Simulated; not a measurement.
# TiB: under pressure, part 3 of 4

The task, for TiB: put it under pressure.

DFT PBEsol, scalar-relativistic, plane waves, PAW. The steps go on from the part before.

## 6. The cell under 15 GPa

At a set pressure the run lowers the enthalpy E + PV, so the energy alone may rise along the way.

File input.yaml:

```yaml
crystal:
  lattice:
    - [0.0, 2.4215789374, 2.4215789374]
    - [2.4215789374, 0.0, 2.4215789374]
    - [2.4215789374, 2.4215789374, 0.0]
  atoms:
    - { symbol: Ti, position: [0.75, 0.75, 0.75] }
    - { symbol: B, position: [0.0, 0.0, 0.0] }
basis:
  ecutwfc: 420
kpoints:
  mp_grid: { grid: [16, 16, 16] }
hamiltonian:
  xc: pbesol
scf:
  occupations: { method: fermi_dirac, width: 0.15 }
output:
  forces: true
  stress: true
  eigenvalues: true
relax:
  adjacent_minimum: "off"
  f_tol: 0.001
  max_steps: 60
  cell: { stress_tol: 0.02, p_target: 15.0 }
```

Run with:

```
$ dft run input.yaml --threads 1 --pin off --max-ram 3072MiB --backend cpu --events-out ev --progress --plain --runs-dir out
```

Output:

```text
Warning: RAYON_NUM_THREADS=1 ignored (pool sized by the plan → 1); use --threads N
band count auto-derived: 13 (N_el = 15.0; filled up to band 8; 12 by the electrons, moments and atoms)
[... 7 set-up lines as earlier in the session ...]
Crystal: 2 atoms, lattice volume = 28.400 Å³
Basis set: ecut = 420 eV, 537 PW (Γ), exchange–correlation on 48×48×48 points (8 copies of the dense FFT grid, shifted against one another)
Bands: 13, of which v1, the nominal top of the filled ones, is band 8 counted from 1 (7 counted from 0)
[... 2 set-up lines as earlier in the session ...]
k-points: 145 of 4096 (time reversal used)
[... 10 set-up lines as earlier in the session ...]
SCF iter   1: F=—  HF=-2625.067737 eV  |F-HF|=—  |Δ(HF+E_count)|=         —  Δρ=5.61e-3  dr2=9.47e-3  ethr=1.77e-3  ⟨swp⟩=4.8  Hψ=9106  notcnv=0
preconditioner: auto → none  [metal: Δε(μ)=0.017 eV  Ē_g=6.397 eV  σ=0.150 eV  W_gap=0.03  n_scr=8 (ndim 8)  ℏωp=18.4 eV  f_vac=0.000  D(μ)=1.65/eV (n_scr^D=14)  sad-step TF]
SCF iter   2: F=—  HF=-2625.065808 eV  |F-HF|=—  |Δ(HF+E_count)|=   1.93e-3  Δρ=3.49e-3  dr2=4.40e-3  ethr=6.31e-5  ⟨swp⟩=1.0  Hψ=3045  notcnv=0
SCF iter   3: F=—  HF=-2625.064644 eV  |F-HF|=—  |Δ(HF+E_count)|=   1.16e-3  Δρ=4.52e-4  dr2=7.45e-5  ethr=2.94e-5  ⟨swp⟩=2.0  Hψ=2353  notcnv=0
SCF iter   4: F=—  HF=-2625.064632 eV  |F-HF|=—  |Δ(HF+E_count)|=   1.12e-5  Δρ=6.32e-5  dr2=1.26e-6  ethr=4.96e-7  ⟨swp⟩=1.9  Hψ=2315  notcnv=0
iter 5 did not close the SCF: its close was put off for the readings that it lacked (scf_convergence_deferred on its scf_iter line)
SCF iter   5: F=-2625.064632 eV  HF=-2625.064632 eV  |F-HF|=6.94e-10  |Δ(HF+E_count)|=   2.47e-8  Δρ=3.41e-6  dr2=2.27e-9  ethr=8.42e-9  ⟨swp⟩=2.1  Hψ=2233  notcnv=0
SCF iter   6: F=-2625.064632 eV  HF=-2625.064632 eV  |F-HF|=3.00e-11  |Δ(HF+E_count)|=   1.45e-9  Δρ=5.90e-7  dr2=6.49e-11  ethr=1.51e-11  ⟨swp⟩=1.7  Hψ=5359  notcnv=0
SCF 1 converged in 6 iterations: F = -2625.064632 eV  dr2 = 6.49e-11
relax step   1: F+E_penalty+E_count = -2625.06463236 eV  Δ(F+E_penalty+E_count) = +0.000e0 eV  max|allowed force component| = 3.331e-16 eV/Å  Δτ_max = 0.0000 Å  P = +4.984 GPa  Ω = 28.400 Å³  (6 SCF iters, dr2 threshold 1.00e-7 eV, accepted)
Crystal: 2 atoms, lattice volume = 26.745 Å³
Basis set: ecut = 420 eV, 531 PW (Γ), exchange–correlation on 48×48×48 points (8 copies of the dense FFT grid, shifted against one another)
[... 2 set-up lines as earlier in the session ...]
iter 1 solved again at ethr=1.61e-4 eV; its pass at ethr=3.10e-3 eV (dr2=2.42e-2 eV) is discarded
SCF iter   1: F=—  HF=-2624.978938 eV  |F-HF|=—  |Δ(HF+E_count)|=         —  Δρ=7.98e-3  dr2=2.43e-2  ethr=1.61e-4  ⟨swp⟩=1.0  Hψ=11437  notcnv=0
preconditioner: auto → none  [metal: Δε(μ)=0.020 eV  Ē_g=6.761 eV  σ=0.150 eV  W_gap=0.03  n_scr=8 (ndim 8)  ℏωp=19.0 eV  f_vac=0.000  D(μ)=1.53/eV (n_scr^D=14)]
SCF iter   2: F=—  HF=-2624.973984 eV  |F-HF|=—  |Δ(HF+E_count)|=   4.95e-3  Δρ=3.50e-3  dr2=4.36e-3  ethr=1.61e-4  ⟨swp⟩=1.0  Hψ=1892  notcnv=0
SCF iter   3: F=—  HF=-2624.973008 eV  |F-HF|=—  |Δ(HF+E_count)|=   9.75e-4  Δρ=5.11e-4  dr2=7.58e-5  ethr=2.91e-5  ⟨swp⟩=2.0  Hψ=2278  notcnv=0
SCF iter   4: F=—  HF=-2624.972999 eV  |F-HF|=—  |Δ(HF+E_count)|=   9.77e-6  Δρ=6.98e-5  dr2=7.71e-7  ethr=5.05e-7  ⟨swp⟩=2.2  Hψ=2433  notcnv=0
iter 5 did not close the SCF: its close was put off for the readings that it lacked (scf_convergence_deferred on its scf_iter line)
SCF iter   5: F=-2624.972999 eV  HF=-2624.972999 eV  |F-HF|=2.71e-10  |Δ(HF+E_count)|=   2.92e-7  Δρ=4.32e-6  dr2=2.83e-9  ethr=5.14e-9  ⟨swp⟩=2.5  Hψ=2690  notcnv=0
SCF iter   6: F=-2624.972999 eV  HF=-2624.972999 eV  |F-HF|=2.55e-11  |Δ(HF+E_count)|=   1.61e-9  Δρ=4.17e-7  dr2=5.18e-11  ethr=1.89e-11  ⟨swp⟩=1.7  Hψ=5494  notcnv=0
SCF 2 converged in 6 iterations: F = -2624.972999 eV  dr2 = 5.18e-11
relax step   2: F+E_penalty+E_count = -2624.97299896 eV  Δ(F+E_penalty+E_count) = +9.163e-2 eV  max|allowed force component| = 1.422e-16 eV/Å  Δτ_max = 0.0000 Å  P = +13.258 GPa  Ω = 26.745 Å³  energy of the carried Pulay correction = +7.435e-4 eV  (6 SCF iters, dr2 threshold 2.00e-7 eV, accepted)
Crystal: 2 atoms, lattice volume = 26.421 Å³
iter 1 solved again at ethr=6.77e-6 eV; its pass at ethr=3.10e-3 eV (dr2=1.02e-3 eV) is discarded
SCF iter   1: F=—  HF=-2624.944685 eV  |F-HF|=—  |Δ(HF+E_count)|=         —  Δρ=1.63e-3  dr2=1.00e-3  ethr=6.77e-6  ⟨swp⟩=1.0  Hψ=10309  notcnv=0
preconditioner: auto → none  [metal: Δε(μ)=0.021 eV  Ē_g=6.800 eV  σ=0.150 eV  W_gap=0.04  n_scr=8 (ndim 8)  ℏωp=19.1 eV  f_vac=0.000  D(μ)=1.50/eV (n_scr^D=14)]
SCF iter   2: F=—  HF=-2624.944481 eV  |F-HF|=—  |Δ(HF+E_count)|=   2.04e-4  Δρ=7.25e-4  dr2=1.83e-4  ethr=6.70e-6  ⟨swp⟩=1.0  Hψ=1888  notcnv=0
SCF iter   3: F=—  HF=-2624.944438 eV  |F-HF|=—  |Δ(HF+E_count)|=   4.26e-5  Δρ=1.03e-4  dr2=2.90e-6  ethr=1.22e-6  ⟨swp⟩=2.0  Hψ=2279  notcnv=0
iter 4 did not close the SCF: its close was put off for the readings that it lacked (scf_convergence_deferred on its scf_iter line)
SCF iter   4: F=-2624.944438 eV  HF=-2624.944438 eV  |F-HF|=6.06e-9  |Δ(HF+E_count)|=   2.96e-7  Δρ=1.54e-5  dr2=3.72e-8  ethr=1.94e-8  ⟨swp⟩=2.1  Hψ=2389  notcnv=0
iter 5 did not close the SCF: its close was put off for the readings that it lacked (scf_convergence_deferred on its scf_iter line)
SCF iter   5: F=-2624.944438 eV  HF=-2624.944438 eV  |F-HF|=2.91e-11  |Δ(HF+E_count)|=   1.24e-8  Δρ=9.45e-7  dr2=1.16e-10  ethr=2.48e-10  ⟨swp⟩=2.1  Hψ=2585  notcnv=0
SCF iter   6: F=-2624.944438 eV  HF=-2624.944438 eV  |F-HF|=3.64e-12  |Δ(HF+E_count)|=  9.64e-11  Δρ=1.33e-7  dr2=4.86e-12  ethr=1.00e-12  ⟨swp⟩=1.0  Hψ=5255  notcnv=0
SCF 3 converged in 6 iterations: F = -2624.944438 eV  dr2 = 4.86e-12
relax step   3: F+E_penalty+E_count = -2624.94443798 eV  Δ(F+E_penalty+E_count) = +2.856e-2 eV  max|allowed force component| = 1.677e-16 eV/Å  Δτ_max = 0.0000 Å  P = +15.147 GPa  Ω = 26.421 Å³  energy of the carried Pulay correction = +8.943e-4 eV  (6 SCF iters, dr2 threshold 2.00e-7 eV, accepted)
Crystal: 2 atoms, lattice volume = 26.446 Å³
iter 1 solved again at ethr=4.00e-8 eV; its pass at ethr=3.10e-3 eV (dr2=6.00e-6 eV) is discarded
SCF iter   1: F=—  HF=-2624.946772 eV  |F-HF|=—  |Δ(HF+E_count)|=         —  Δρ=1.27e-4  dr2=6.06e-6  ethr=4.00e-8  ⟨swp⟩=1.1  Hψ=9657  notcnv=0
preconditioner: auto → none  [metal: Δε(μ)=0.021 eV  Ē_g=6.787 eV  σ=0.150 eV  W_gap=0.04  n_scr=8 (ndim 8)  ℏωp=19.1 eV  f_vac=0.000  D(μ)=1.50/eV (n_scr^D=14)]
SCF iter   2: F=—  HF=-2624.946770 eV  |F-HF|=—  |Δ(HF+E_count)|=   2.08e-6  Δρ=5.63e-5  dr2=1.11e-6  ethr=4.00e-8  ⟨swp⟩=1.1  Hψ=1924  notcnv=0
iter 3 did not close the SCF: its close was put off for the readings that it lacked (scf_convergence_deferred on its scf_iter line)
SCF iter   3: F=-2624.946770 eV  HF=-2624.946770 eV  |F-HF|=1.04e-8  |Δ(HF+E_count)|=   2.45e-7  Δρ=7.81e-6  dr2=1.66e-8  ethr=7.40e-9  ⟨swp⟩=2.0  Hψ=2266  notcnv=0
iter 4 did not close the SCF: its close was put off for the readings that it lacked (scf_convergence_deferred on its scf_iter line)
SCF iter   4: F=-2624.946770 eV  HF=-2624.946770 eV  |F-HF|=3.32e-11  |Δ(HF+E_count)|=   1.60e-9  Δρ=1.17e-6  dr2=2.14e-10  ethr=1.11e-10  ⟨swp⟩=2.1  Hψ=2346  notcnv=0
iter 5 did not close the SCF: its close was put off for the readings that it lacked (scf_convergence_deferred on its scf_iter line)
SCF iter   5: F=-2624.946770 eV  HF=-2624.946770 eV  |F-HF|=9.09e-13  |Δ(HF+E_count)|=  7.32e-11  Δρ=7.10e-8  dr2=5.07e-13  ethr=1.42e-12  ⟨swp⟩=2.1  Hψ=2590  notcnv=0
SCF iter   6: F=-2624.946770 eV  HF=-2624.946770 eV  |F-HF|=4.55e-13  |Δ(HF+E_count)|=  9.09e-13  Δρ=6.70e-9  dr2=1.30e-14  ethr=1.00e-12  ⟨swp⟩=1.0  Hψ=4350  notcnv=0
SCF 4 converged in 6 iterations: F = -2624.946770 eV  dr2 = 1.30e-14
relax step   4: F+E_penalty+E_count = -2624.94677016 eV  Δ(F+E_penalty+E_count) = -2.332e-3 eV  max|allowed force component| = 1.480e-16 eV/Å  Δτ_max = 0.0000 Å  P = +14.998 GPa  Ω = 26.446 Å³  energy of the carried Pulay correction = +8.827e-4 eV  (6 SCF iters, dr2 threshold 5.39e-8 eV, accepted)
[... 1 set-up line as earlier in the session ...]
iter 1 solved again at ethr=2.00e-8 eV; its pass at ethr=3.10e-3 eV (dr2=3.00e-6 eV) is discarded
SCF iter   1: F=—  HF=-2624.946081 eV  |F-HF|=—  |Δ(HF+E_count)|=         —  Δρ=8.66e-5  dr2=2.30e-7  ethr=2.00e-8  ⟨swp⟩=2.6  Hψ=14108  notcnv=0
preconditioner: auto → none  [metal: Δε(μ)=0.021 eV  Ē_g=6.788 eV  σ=0.150 eV  W_gap=0.04  n_scr=8 (ndim 8)  ℏωp=19.1 eV  f_vac=0.000  D(μ)=1.50/eV (n_scr^D=14)]
SCF iter   2: F=—  HF=-2624.946080 eV  |F-HF|=—  |Δ(HF+E_count)|=   4.76e-7  Δρ=4.32e-5  dr2=5.11e-8  ethr=1.53e-9  ⟨swp⟩=2.0  Hψ=2435  notcnv=0
SCF iter   3: F=—  HF=-2624.946080 eV  |F-HF|=—  |Δ(HF+E_count)|=   2.07e-7  Δρ=2.98e-6  dr2=3.57e-10  ethr=3.41e-10  ⟨swp⟩=2.1  Hψ=2514  notcnv=0
iter 4 did not close the SCF: its close was put off for the readings that it lacked (scf_convergence_deferred on its scf_iter line)
SCF iter   4: F=-2624.946080 eV  HF=-2624.946080 eV  |F-HF|=1.36e-12  |Δ(HF+E_count)|=   1.04e-9  Δρ=1.09e-7  dr2=7.56e-13  ethr=2.38e-12  ⟨swp⟩=2.6  Hψ=2995  notcnv=0
iter 5 did not close the SCF: its close was put off for the readings that it lacked (scf_convergence_deferred on its scf_iter line)
SCF iter   5: F=-2624.946080 eV  HF=-2624.946080 eV  |F-HF|=4.55e-13  |Δ(HF+E_count)|=  9.09e-13  Δρ=1.97e-8  dr2=9.29e-14  ethr=1.00e-12  ⟨swp⟩=1.0  Hψ=1885  notcnv=0
iter 6 did not close the SCF: its close was put off for the readings that it lacked (scf_convergence_deferred on its scf_iter line)
SCF iter   6: F=-2624.946080 eV  HF=-2624.946080 eV  |F-HF|=0.00e0  |Δ(HF+E_count)|=  4.55e-13  Δρ=3.38e-9  dr2=2.93e-15  ethr=1.00e-12  ⟨swp⟩=1.0  Hψ=1885  notcnv=0
iter 7 did not close the SCF: its close was put off for the readings that it lacked (scf_convergence_deferred on its scf_iter line)
SCF iter   7: F=-2624.946080 eV  HF=-2624.946080 eV  |F-HF|=4.55e-13  |Δ(HF+E_count)|=    0.00e0  Δρ=5.69e-10  dr2=1.15e-16  ethr=1.00e-12  ⟨swp⟩=1.0  Hψ=1885  notcnv=0
SCF iter   8: F=-2624.946080 eV  HF=-2624.946080 eV  |F-HF|=9.09e-13  |Δ(HF+E_count)|=  9.09e-13  Δρ=1.11e-10  dr2=4.51e-18  ethr=1.00e-12  ⟨swp⟩=1.8  Hψ=4493  notcnv=0
SCF 5 converged in 8 iterations: F = -2624.946080 eV  dr2 = 4.51e-18
relax step   5: F+E_penalty+E_count = -2624.94608029 eV  Δ(F+E_penalty+E_count) = +6.899e-4 eV  max|allowed force component| = 1.469e-16 eV/Å  Δτ_max = 0.0000 Å  P = +14.971 GPa  Ω = 26.446 Å³  stress off target by 2.94e-2 GPa  SCF on the basis re-selected at this cell (its energy is not comparable with the rows above)  (8 SCF iters)
basis re-selected at this cell: Δ(F+E_penalty+E_count) = +6.899e-4 eV, ΔP = -0.028 GPa vs the last step (what re-selecting the basis moved, of the pressure what is left beyond the Pulay correction that the steps carried, after the strain that the cell walked since its last selection, with what the two solves' SCF thresholds leave and, on support functions, any second-order correction that the steps lacked; it is no measure of the basis error at this ecutwfc). This SCF's stress stands 2.94e-2 GPa from its target on what of the cell is left free (relax.cell.stress_tol is 2.00e-2 GPa) and its largest allowed force component is 1.47e-16 eV/Å (relax.f_tol is 1.00e-3 eV/Å): not within both, so this SCF does not close the relaxation
Crystal: 2 atoms, lattice volume = 26.441 Å³
iter 1 solved again at ethr=1.58e-9 eV; its pass at ethr=3.10e-3 eV (dr2=2.36e-7 eV) is discarded
SCF iter   1: F=—  HF=-2624.945622 eV  |F-HF|=—  |Δ(HF+E_count)|=         —  Δρ=2.52e-5  dr2=2.39e-7  ethr=1.58e-9  ⟨swp⟩=1.2  Hψ=9833  notcnv=0
preconditioner: auto → none  [metal: Δε(μ)=0.021 eV  Ē_g=6.789 eV  σ=0.150 eV  W_gap=0.04  n_scr=8 (ndim 8)  ℏωp=19.1 eV  f_vac=0.000  D(μ)=1.50/eV (n_scr^D=14)]
SCF iter   2: F=—  HF=-2624.945621 eV  |F-HF|=—  |Δ(HF+E_count)|=   8.88e-7  Δρ=1.11e-5  dr2=4.31e-8  ethr=1.58e-9  ⟨swp⟩=1.2  Hψ=1961  notcnv=0
iter 3 did not close the SCF: its close was put off for the readings that it lacked (scf_convergence_deferred on its scf_iter line)
SCF iter   3: F=-2624.945621 eV  HF=-2624.945621 eV  |F-HF|=4.33e-10  |Δ(HF+E_count)|=   9.56e-9  Δρ=1.57e-6  dr2=6.84e-10  ethr=2.88e-10  ⟨swp⟩=2.0  Hψ=2262  notcnv=0
iter 4 did not close the SCF: its close was put off for the readings that it lacked (scf_convergence_deferred on its scf_iter line)
SCF iter   4: F=-2624.945621 eV  HF=-2624.945621 eV  |F-HF|=9.09e-13  |Δ(HF+E_count)|=  7.37e-11  Δρ=2.26e-7  dr2=8.07e-12  ethr=4.56e-12  ⟨swp⟩=2.1  Hψ=2350  notcnv=0
iter 5 did not close the SCF: its close was put off for the readings that it lacked (scf_convergence_deferred on its scf_iter line)
SCF iter   5: F=-2624.945621 eV  HF=-2624.945621 eV  |F-HF|=4.55e-13  |Δ(HF+E_count)|=  2.27e-12  Δρ=1.38e-8  dr2=1.67e-14  ethr=1.00e-12  ⟨swp⟩=1.0  Hψ=1885  notcnv=0
iter 6 did not close the SCF: its close was put off for the readings that it lacked (scf_convergence_deferred on its scf_iter line)
SCF iter   6: F=-2624.945621 eV  HF=-2624.945621 eV  |F-HF|=0.00e0  |Δ(HF+E_count)|=  9.09e-13  Δρ=2.17e-9  dr2=1.54e-15  ethr=1.00e-12  ⟨swp⟩=1.0  Hψ=1885  notcnv=0
SCF iter   7: F=-2624.945621 eV  HF=-2624.945621 eV  |F-HF|=0.00e0  |Δ(HF+E_count)|=  4.55e-13  Δρ=4.74e-10  dr2=9.06e-17  ethr=1.00e-12  ⟨swp⟩=1.0  Hψ=4350  notcnv=0
SCF 6 converged in 7 iterations: F = -2624.945621 eV  dr2 = 9.06e-17
relax step   6: F+E_penalty+E_count = -2624.94562113 eV  Δ(F+E_penalty+E_count) = +4.592e-4 eV  max|allowed force component| = 1.631e-16 eV/Å  Δτ_max = 0.0000 Å  P = +15.000 GPa  Ω = 26.441 Å³  energy of the carried Pulay correction = +2.370e-6 eV  (7 SCF iters, dr2 threshold 2.16e-9 eV, accepted)
iter 1 solved again at ethr=1.61e-8 eV; its pass at ethr=3.10e-3 eV (dr2=2.42e-6 eV) is discarded
SCF iter   1: F=—  HF=-2624.945620 eV  |F-HF|=—  |Δ(HF+E_count)|=         —  Δρ=2.46e-7  dr2=3.22e-12  ethr=1.61e-8  ⟨swp⟩=2.6  Hψ=14109  notcnv=0
eigensolver tolerance schedule: the retry pair's looser diagonalisation over-reported the residual by 751121.36 of it (diagonalisation noise at an unbounded share of the residual, at the tolerance the schedule requests for it); recorded, not acted on — ethr = c·dr2/N_el stays at c = 1.0e-1
SCF iter   2: F=—  HF=-2624.945619 eV  |F-HF|=—  |Δ(HF+E_count)|=   1.15e-6  Δρ=1.41e-7  dr2=1.13e-12  ethr=1.00e-12  ⟨swp⟩=2.1  Hψ=3104  notcnv=0
iter 3 did not close the SCF: its close was put off for the readings that it lacked (scf_convergence_deferred on its scf_iter line)
SCF iter   3: F=-2624.945619 eV  HF=-2624.945619 eV  |F-HF|=9.09e-13  |Δ(HF+E_count)|=  9.09e-13  Δρ=8.73e-8  dr2=3.39e-13  ethr=1.00e-12  ⟨swp⟩=1.0  Hψ=1885  notcnv=0
iter 4 did not close the SCF: its close was put off for the readings that it lacked (scf_convergence_deferred on its scf_iter line)
SCF iter   4: F=-2624.945619 eV  HF=-2624.945619 eV  |F-HF|=4.55e-13  |Δ(HF+E_count)|=  9.09e-13  Δρ=7.72e-9  dr2=5.17e-15  ethr=1.00e-12  ⟨swp⟩=1.0  Hψ=1885  notcnv=0
iter 5 did not close the SCF: its close was put off for the readings that it lacked (scf_convergence_deferred on its scf_iter line)
SCF iter   5: F=-2624.945619 eV  HF=-2624.945619 eV  |F-HF|=0.00e0  |Δ(HF+E_count)|=    0.00e0  Δρ=2.19e-9  dr2=4.18e-16  ethr=1.00e-12  ⟨swp⟩=1.0  Hψ=1885  notcnv=0
iter 6 did not close the SCF: its close was put off for the readings that it lacked (scf_convergence_deferred on its scf_iter line)
SCF iter   6: F=-2624.945619 eV  HF=-2624.945619 eV  |F-HF|=9.09e-13  |Δ(HF+E_count)|=  4.55e-13  Δρ=7.12e-10  dr2=7.25e-17  ethr=1.00e-12  ⟨swp⟩=1.0  Hψ=1885  notcnv=0
SCF iter   7: F=-2624.945619 eV  HF=-2624.945619 eV  |F-HF|=4.55e-13  |Δ(HF+E_count)|=  9.09e-13  Δρ=4.36e-10  dr2=1.88e-17  ethr=1.00e-12  ⟨swp⟩=1.2  Hψ=4393  notcnv=0
SCF 7 converged in 7 iterations: F = -2624.945619 eV  dr2 = 1.88e-17
relax step   7: F+E_penalty+E_count = -2624.94561926 eV  Δ(F+E_penalty+E_count) = +1.871e-6 eV  max|allowed force component| = 1.376e-16 eV/Å  Δτ_max = 0.0000 Å  P = +15.000 GPa  Ω = 26.441 Å³  stress off target by 9.39e-5 GPa  SCF on the basis re-selected at this cell (its energy is not comparable with the rows above)  (7 SCF iters)
basis re-selected at this cell: Δ(F+E_penalty+E_count) = +1.871e-6 eV, ΔP = -0.000 GPa vs the last step (what re-selecting the basis moved, of the pressure what is left beyond the Pulay correction that the steps carried, after the strain that the cell walked since its last selection, with what the two solves' SCF thresholds leave and, on support functions, any second-order correction that the steps lacked; it is no measure of the basis error at this ecutwfc). This SCF's stress stands 9.39e-5 GPa from its target on what of the cell is left free (relax.cell.stress_tol is 2.00e-2 GPa) and its largest allowed force component is 1.38e-16 eV/Å (relax.f_tol is 1.00e-3 eV/Å): within both
SCF converged after 7 iterations
Free energy (F): -2624.945619 eV
Harris-Foulkes:  -2624.945619 eV  (|F-HF|=4.55e-13)
Internal energy: -2624.832546 eV  (E = F + TS)
E sigma→0 (E₀):  -2624.889083 eV
Entropy (-TS):   -0.113073 eV (-56.537 meV/atom)
Fermi energy:    9.875549 eV
--- Per-component energies (eV) ---
  E_band       = -172.381293
  E_kinetic    = 322.781147
  E_local      = -991.572275  (includes V_loc(G=0)·N_el)
  E_nonlocal   = 23.869651
  E_hartree    = 403.337784
  E_xc         = -128.712960
  E_vxc        = -159.632610  (∫ρ·V_xc dr)
  E_paw        = -1098.815779  (= ΣΔE_a)
  E_vpaw       = -174.502901  (= ΣTr[D̂ρ^β])
  E_aug_tail   = 0.000128  (compensation charges beyond the density's cutoff)
  E_ewald      = -1155.874336
  E_core_change = 0.154095  (= ΣΔE_core)
  E_smearing   = -0.113073  (= −TS)
  E_closure    = 0.000000  (closes the sum)
  Σ components = -2624.945619   (vs F -2624.945619, Δ=0.00e0)
--- Forces (eV/Å), atoms counted from 1 ---
  atom   1  Ti    -0.00000000    -0.00000000    -0.00000000
  atom   2  B     -0.00000000     0.00000000     0.00000000
  max |Σ_I F_I| component: 2.06e-16 eV/Å
--- Stress (GPa, compression-positive) ---
       14.999906      -0.000000      -0.000000
       -0.000000      14.999906       0.000000
       -0.000000       0.000000      14.999906
  P = ⅓ Tr σ = 14.9999 GPa (149.999 kbar)
--- Band table (eV; the first three rows and the last of 145) ---
  k-point 0: bands = ["-45.6449", "-21.9797", "-21.9797", "-21.9797", "1.7297", "8.6690", "8.6690", "8.6690", "12.2947", "12.2947", "19.0191", "19.4582", "19.4582"]
  k-point 1: bands = ["-45.6439", "-21.9884", "-21.9810", "-21.9810", "1.8051", "8.6141", "8.7005", "8.7005", "12.2697", "12.2697", "19.0448", "19.3427", "19.4191"]
  k-point 2: bands = ["-45.6412", "-22.0131", "-21.9848", "-21.9848", "2.0261", "8.4627", "8.7872", "8.7872", "12.2123", "12.2123", "18.5124", "19.2873", "19.2873"]
  k-point 144: bands = ["-45.6115", "-22.1384", "-22.1190", "-22.0690", "5.2844", "7.5107", "9.4980", "10.2205", "11.0506", "12.5289", "13.7280", "14.7762", "15.9964"]
--- Relaxed structure (5 steps of the walk, 5 accepted, 2 SCFs on fresh bases) ---
  F+E_penalty+E_count = -2624.94561926 eV   max|allowed force component| = 1.376e-16 eV/Å   (the final SCF, on the basis selected at the relaxed cell)
  cell:  # Å, volume = 26.4413 Å³
    - [-5.910631558158886e-33, 2.3645620093676607, 2.3645620093676607]
    - [2.3645620093676607, 2.1094840216187745e-32, 2.3645620093676607]
    - [2.3645620093676607, 2.3645620093676607, 1.8649061640397858e-32]
  atoms:
    - { symbol: Ti, position: [0.7500000000000001, 0.7500000000000001, 0.7500000000000001] }
    - { symbol: B, position: [1.2393735275984078e-33, -7.356709174514612e-34, -1.8226081288211883e-33] }
```

Wall time 34 s (1 thread of Arm Neoverse V2, shared host); peak memory 0.36 GiB.

Step by step:

```
step  E - E(step 1) (eV/cell)  largest force component (eV/Å)  pressure (GPa)  volume (Å³)
   1                   0.0000                          0.0000            4.98        28.40
   2                   0.0916                          0.0000           13.26        26.75
   3                   0.1202                          0.0000           15.15        26.42
   4                   0.1179                          0.0000           15.00        26.45
   5                   0.1186                          0.0000           14.97        26.45
   6                   0.1190                          0.0000           15.00        26.44
   7                   0.1190                          0.0000           15.00        26.44
```

Step 1 is the start. Steps 5, 7 each repeat the geometry before them on a plane-wave basis chosen anew, so the energy can jump there without any move.

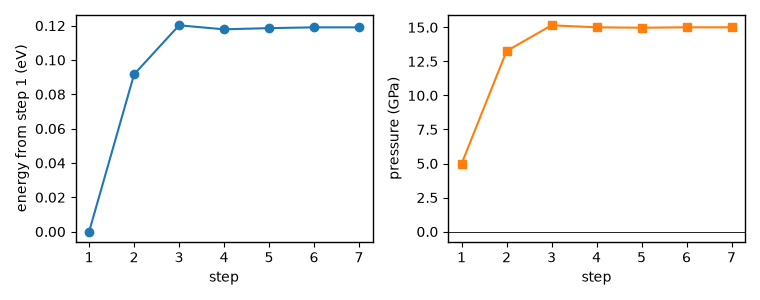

Energy and pressure along the relaxation.

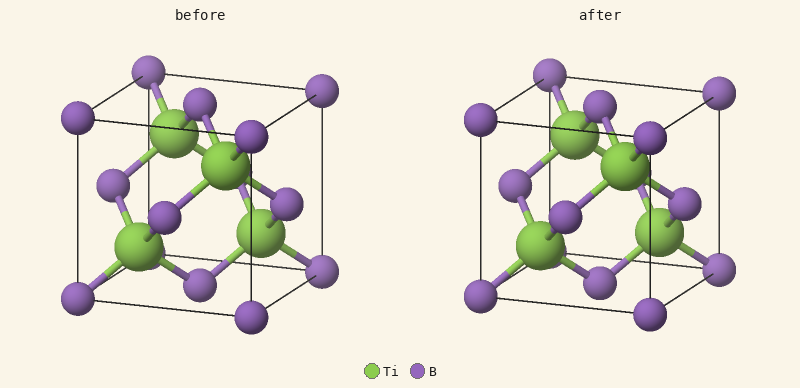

The structure before (left) and after (right) the relaxation, drawn at the same scale.

Lengths and angles in the start's conventional setting:

«Before» is this run's own start.

|  | before | after | change |
| --- | --- | --- | --- |
| a (Å) | 4.843 | 4.729 | -2.4 % |
| b (Å) | 4.843 | 4.729 | -2.4 % |
| c (Å) | 4.843 | 4.729 | -2.4 % |
| volume (Å³/atom) | 14.20 | 13.22 | -6.9 % |
| shortest distance (Å) | 2.097 | 2.048 | -2.4 % |
| space group (0.01 Å) | F-43m | F-43m | same |

Forces and stress were held to the start's 24 operations: a distortion of lower symmetry was not tested.

(Continued in part 4 of 4.)
